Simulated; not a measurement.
**Single-point calculation of SiC**

SiC (P6₃mc, 8 atoms in the cell), computed with DFT LDA, scalar-relativistic, plane waves, PAW, no spin polarisation.

The structure derives from a Materials Project entry. It belongs to a series of runs on one base structure; here: band edges sought over the zone.

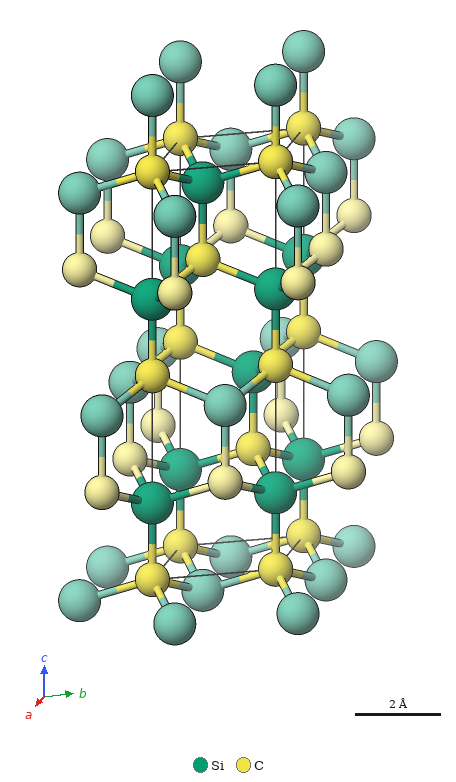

Figure 1. The structure (ball-and-stick view of the cell of the calculation, seen slightly off an axis; neighbours outside the cell are drawn fainter). Near neighbours in the crystal (not all of them lie inside the picture): Si has 4 C at 1.87 to 1.88 Å; C has 4 Si at 1.87 to 1.88 Å.

Key numbers:

```csv
quantity,value
outcome,converged
space group (tolerance 0.01 Å),P6₃mc (186)
electrons treated,32
free energy,−3408.8133 eV
Fermi energy,10.659 eV
gap on the k-point mesh,2.18 eV
gap on the band path,2.18 eV
pressure,0.00 GPa
largest force (length of the vector),under 0.001 eV/Å
hardware,"4 threads of Arm Neoverse V2, 24 GiB of memory available, shared host"
wall time,5.5 s (CPU time 21 s)
peak memory,0.38 GiB
```

The input:
```yaml
crystal:
  lattice:
    - [3.0584217968, -2.9e-09, 0.0]
    - [-1.5292108959, 2.6486709729, 0.0]
    - [0.0, 0.0, 10.0121483156]
  atoms:
    - { symbol: Si, position: [0.6666666667, 0.3333333333, 0.9378414641] }
    - { symbol: Si, position: [0.3333333333, 0.6666666667, 0.4378414641] }
    - { symbol: Si, position: [0.0, 0.0, 0.6879005792] }
    - { symbol: Si, position: [0.0, 0.0, 0.1879005792] }
    - { symbol: C, position: [0.6666666667, 0.3333333333, 0.749807778] }
    - { symbol: C, position: [0.3333333333, 0.6666666667, 0.249807778] }
    - { symbol: C, position: [0.0, 0.0, 0.5004491787] }
    - { symbol: C, position: [0.0, 0.0, 0.0004491787] }
basis:
  ecutwfc: 420
  xc_grid: 2
kpoints:
  mp_grid: { grid: [12, 12, 4] }
  band_path: { path: [VBM, CBM], npoints: 2 }
hamiltonian:
  xc: lda
scf:
  occupations: { method: gaussian, width: 0.01 }
output:
  forces: true
  stress: true
  eigenvalues: true
```

Command:
```bash
dft run input.yaml --threads 4 --pin off --max-ram 8192MiB --backend cpu --events-out ev --progress --plain --runs-dir out
```

Log:
```
Engine: dft, aarch64-unknown-linux-gnu
Pseudopotentials: kind: paw
Pseudopotential: Si, paw, valence charge 4, recommended cutoff 420 eV (normal), Si.paw
Pseudopotential: C, paw, valence charge 4, recommended cutoff 420 eV (normal), C.paw
Functional definition: SPW92
  exchange = slater_x
  correlation = pw_c
Crystal: 8 atoms, lattice volume = 81.106 Å³
Basis set: ecut = 420 eV, 1569 PW (Γ), exchange–correlation on 48×48×144 points (8 copies of the dense FFT grid, shifted against one another)
Bands: 24, of which v1, the nominal top of the filled ones, is band 16 counted from 1 (15 counted from 0)
Symmetry: 12 space group operations
Space group: P63mc (ITA 186), of the structure as read, at distance tolerance 4.3e-5 Å
k-points: 57 of 576 (time reversal used)
Non-local potential: Si, projectors of the file, l = 0: 2, l = 1: 2, l = 2: 2
Non-local potential: C, projectors of the file, l = 0: 2, l = 1: 2, l = 2: 1
PAW form: soft (Blöchl's): semilocal exchange-correlation on the pseudo side does not see the compensation charge
PAW frozen core: Si, regenerated for the run's functional, and the local potential with it (the file was generated under x = pbe(κ = 0.804, μ = 0.2195149727645171), c = pbe(β = 0.06672455060314922))
PAW frozen core: C, regenerated for the run's functional, and the local potential with it (the file was generated under x = pbe(κ = 0.804, μ = 0.2195149727645171), c = pbe(β = 0.06672455060314922))
PAW one-centre angular grid: Si, 110 points (default); XC on 64 Gauss nodes
PAW one-centre angular grid: C, 110 points (default); XC on 64 Gauss nodes
Initial density: superposition of atomic densities (neutral atoms: chi_scale 0, normalization atom), corrected by the library's trained network
Initial wavefunctions: pseudopotential atomic-orbital guess
Functional: x = slater, c = lda
SCF iter   1: F=—  HF=-3408.828516 eV  |F-HF|=—  |Δ(HF+E_count)|=         —  Δρ=7.82e-3  dr2=5.12e-2  ethr=1.77e-3  ⟨swp⟩=6.4  Hψ=7615  notcnv=0
preconditioner: auto → none  [insulator: Δε(μ)=2.108 eV  Ē_g=11.939 eV  σ=0.010 eV  W_gap=1.00  n_scr=6 (ndim 8)  ℏωp=23.3 eV  f_vac=0.000  D(μ)=0.00/eV (n_scr^D=0)  ε∞_Penn≈4.8]
SCF iter   2: F=—  HF=-3408.813947 eV  |F-HF|=—  |Δ(HF+E_count)|=   1.46e-2  Δρ=2.73e-3  dr2=2.58e-3  ethr=1.60e-4  ⟨swp⟩=2.9  Hψ=2881  notcnv=0  defer=176
SCF iter   3: F=—  HF=-3408.813338 eV  |F-HF|=—  |Δ(HF+E_count)|=   6.09e-4  Δρ=9.21e-4  dr2=2.86e-4  ethr=8.05e-6  ⟨swp⟩=1.5  Hψ=1241  notcnv=0  defer=176
SCF iter   4: F=—  HF=-3408.813284 eV  |F-HF|=—  |Δ(HF+E_count)|=   5.40e-5  Δρ=6.75e-5  dr2=7.84e-6  ethr=8.93e-7  ⟨swp⟩=2.0  Hψ=2021  notcnv=0  defer=176
SCF iter   5: F=—  HF=-3408.813281 eV  |F-HF|=—  |Δ(HF+E_count)|=   2.78e-6  Δρ=2.13e-5  dr2=4.48e-7  ethr=2.45e-8  ⟨swp⟩=2.0  Hψ=1818  notcnv=0  defer=176
SCF iter   6: F=-3408.813281 eV  HF=-3408.813281 eV  |F-HF|=9.46e-9  |Δ(HF+E_count)|=   4.47e-8  Δρ=7.60e-6  dr2=3.72e-8  ethr=3.13e-10  ⟨swp⟩=10.1  Hψ=6752  notcnv=0
SCF 1 converged in 6 iterations: F = -3408.813281 eV  dr2 = 3.72e-8
  greatest PAW one-centre occupation: 0.640 electrons in one spin orbital (limit 2), on the C atom at site 5 (counted from 0), in its partial waves of l = 0
```

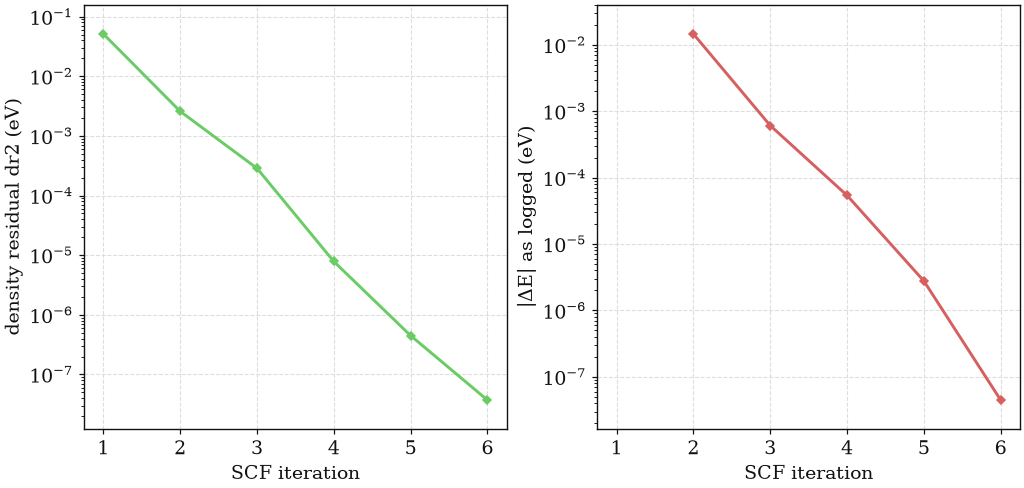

Figure 2. Convergence of the self-consistent field: density residual dr2 and size of the energy change against the SCF iteration. The residual falls at every step.

```
NSCF: frozen V_eff on 28 k-points
NSCF: frozen V_eff on 28 k-points
NSCF: frozen V_eff on 28 k-points
NSCF: frozen V_eff on 28 k-points
NSCF: frozen V_eff on 13 k-points
NSCF: frozen V_eff on 8 k-points
NSCF: frozen V_eff on 8 k-points
NSCF: frozen V_eff on 8 k-points
NSCF: frozen V_eff on 5 k-points
NSCF: frozen V_eff on 5 k-points
NSCF: frozen V_eff on 3 k-points
SCF converged after 6 iterations
Free energy (F): -3408.813281 eV
Harris-Foulkes:  -3408.813281 eV  (|F-HF|=9.46e-9)
Internal energy: -3408.813281 eV  (E = F + TS)
E sigma→0 (E₀):  -3408.813281 eV
Fermi energy:    10.658637 eV
--- Per-component energies (eV) ---
  E_band       = 114.647880
  E_kinetic    = 547.259737
  E_local      = -421.779994  (includes V_loc(G=0)·N_el)
  E_nonlocal   = 216.706166
  E_hartree    = 127.129843
  E_xc         = -420.372865
  E_vxc        = -439.443360  (∫ρ·V_xc dr)
  E_paw        = -2312.314805  (= ΣΔE_a)
  E_vpaw       = -42.354407  (= ΣTr[D̂ρ^β])
  E_aug_tail   = 0.000061  (compensation charges beyond the density's cutoff)
  E_ewald      = -1146.030076
  E_core_change = 0.588653  (= ΣΔE_core)
  E_smearing   = -0.000000  (= −TS)
  E_closure    = 0.000000  (closes the sum)
  Σ components = -3408.813281   (vs F -3408.813281, Δ=0.00e0)
--- Forces (eV/Å), atoms counted from 1 ---
  atom   1  Si    -0.00000000    -0.00000000     0.00007659
  atom   2  Si     0.00000000     0.00000000     0.00007659
  atom   3  Si     0.00000000     0.00000000     0.00007927
  atom   4  Si    -0.00000000    -0.00000000     0.00007927
  atom   5  C      0.00000000     0.00000000     0.00007605
  atom   6  C     -0.00000000    -0.00000000     0.00007605
  atom   7  C     -0.00000000    -0.00000000    -0.00023249
  atom   8  C      0.00000000     0.00000000    -0.00023249
  max |Σ_I F_I| component: 1.17e-6 eV/Å
--- Stress (GPa, compression-positive) ---
       -0.000997       0.000000       0.000000
       -0.000000      -0.000997       0.000000
        0.000000       0.000000      -0.002170
  P = ⅓ Tr σ = -0.0014 GPa (-0.014 kbar)
--- Band table (eV; the first three rows and the last of 57) ---
  k-point 0: bands = ["-5.9879", "-4.7856", "-4.7493", "-2.2955", "0.8254", "5.1723", "5.2105", "8.3725", "8.3725", "8.8368", "8.8368", "8.9797", "8.9797", "9.5149", "9.5672", "9.5672", "14.7797", "15.3513", "15.9912", "16.1041", "16.5603", "16.5603", "16.5672", "16.5672"]
  k-point 1: bands = ["-5.9101", "-5.2942", "-4.1141", "-2.6535", "1.3083", "3.7388", "6.6616", "8.4094", "8.4094", "8.6828", "8.6828", "9.0911", "9.1509", "9.1509", "9.5113", "9.5113", "14.8327", "15.2042", "16.1786", "16.3607", "16.6000", "16.6000", "16.6022", "16.6022"]
  k-point 2: bands = ["-5.6775", "-5.6775", "-3.3726", "-3.3726", "2.3975", "2.3975", "8.0308", "8.0308", "8.5172", "8.5172", "8.5172", "8.5172", "9.3593", "9.3593", "9.3593", "9.3593", "14.9848", "14.9848", "16.4719", "16.4719", "16.6422", "16.6422", "16.6422", "16.6422"]
  k-point 56: bands = ["-1.2327", "-1.2327", "-1.1529", "-1.1529", "2.1232", "2.1232", "2.4688", "2.4688", "3.7305", "3.7305", "4.4455", "4.4455", "6.7873", "6.7873", "7.0828", "7.0828", "12.7275", "12.7275", "16.2417", "16.2417", "16.2868", "16.2868", "18.3936", "18.3936"]
```

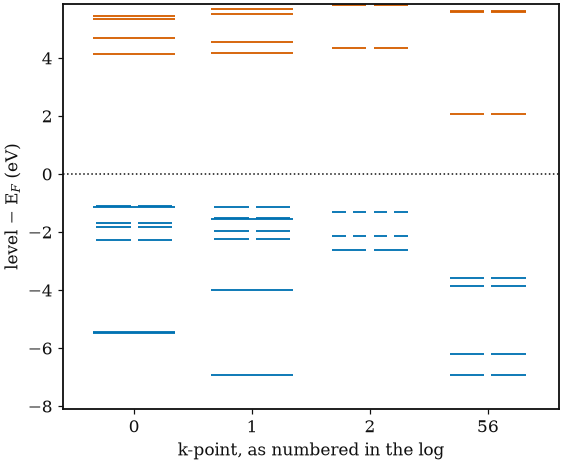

Figure 3. Kohn–Sham levels near the Fermi level (dotted) at the few k-points that the log prints; levels within 0.02 eV of each other stand side by side. Among these points the highest filled and lowest empty levels are 3.16 eV apart; the gap on the full mesh, 2.18 eV, has an edge at a point that isn't printed.
